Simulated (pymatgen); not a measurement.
# Two forms of MgSc₂Se₄ told apart by their powder lines

MgSc₂Se₄ is shown here in two structures: cubic Fd3̄m with a = 11.182 Å, and tetragonal I4̄2d with a = 8.397 Å and c = 8.587 Å; both cells were computed by DFT. Both patterns are computed, not measured: kinematic X-ray intensities for Mo Kα₁ radiation (0.7093 Å) from 1° to 20°, with the atoms at rest and neutral spherical atoms. Lines under 2 % of the strongest are left out.

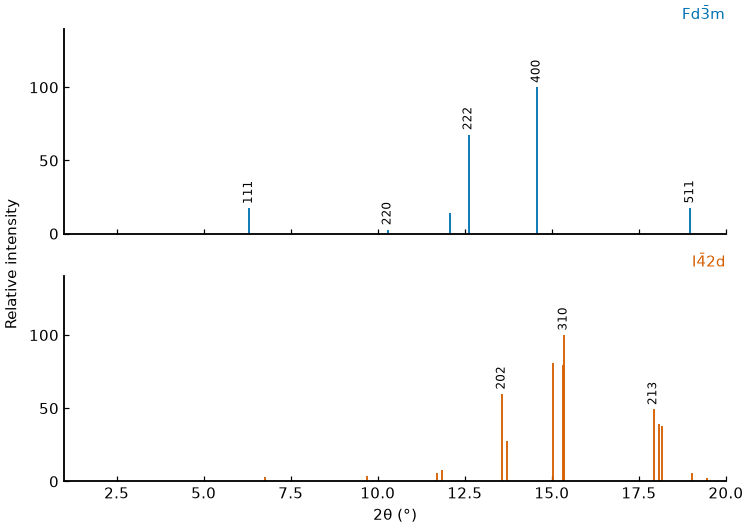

A line at 12.62° (68 %) points to Fd3̄m: I4̄2d has none within 0.6° of it. A line at 15.35° (100 %) points to I4̄2d: Fd3̄m has none within 0.6° of it. The Fd3̄m form takes 25.0 Å³ an atom, the I4̄2d form 21.6 Å³. The simulation doesn't tell which of the two is stable.

Wall times of the underlying runs (pymatgen, X-ray powder pattern, MgSc2Se4): 2 runs, 1.5 s each, on 1 thread of Arm Neoverse V1, shared host.
